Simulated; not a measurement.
# Relaxation around a Zn interstitial in Li₂ZnCl₄

A Zn interstitial in Li₂ZnCl₄, a crystal with space group Fd3̄m: charge state +1, in a supercell of 57 atoms whose total spin moment was set to 1 μB. The atoms were relaxed with PBEsol.

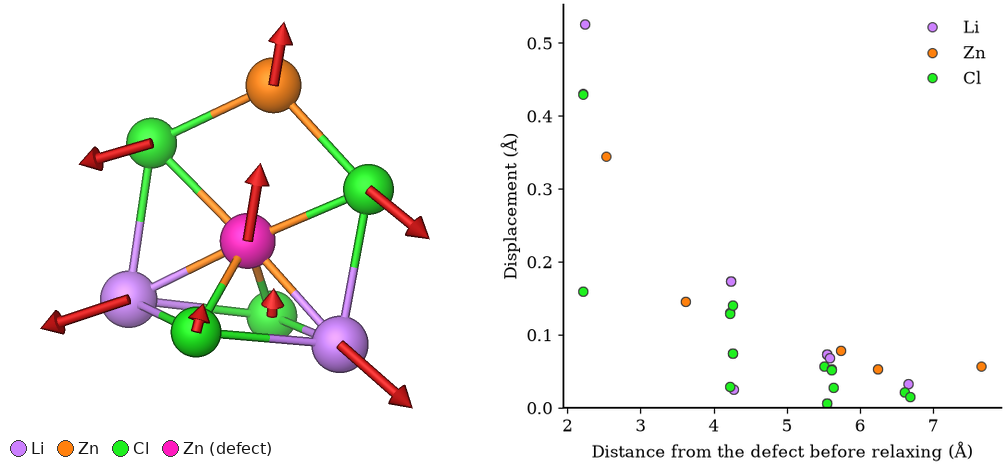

Left: the surroundings of the defect before relaxing, with arrows 3 times as long as the displacements. Right: how far each other atom moves.

The nearest neighbours of the Zn atom are four Cl and two Li. Their distance from it grows from 2.22 to 2.57 Å on average. They don't all do so alike: afterwards they lie between 2.32 and 3.02 Å away. One Zn from farther out comes as near as that, 2.45 Å away. Zn itself leaves the site's centre by 0.42 Å. The largest displacement of another atom is 0.53 Å; beyond 5.1 Å, half the shortest distance between a defect and its periodic image, no atom moves by more than 0.08 Å.

Cost of the run (relaxation of atoms, PBEsol, spin-polarised, Li16Zn9Cl32, 57 atoms, charge +1, k-mesh 1×1×1, cutoff 420 eV): 87 s of wall time on 4 threads of Arm Neoverse V2, shared host.
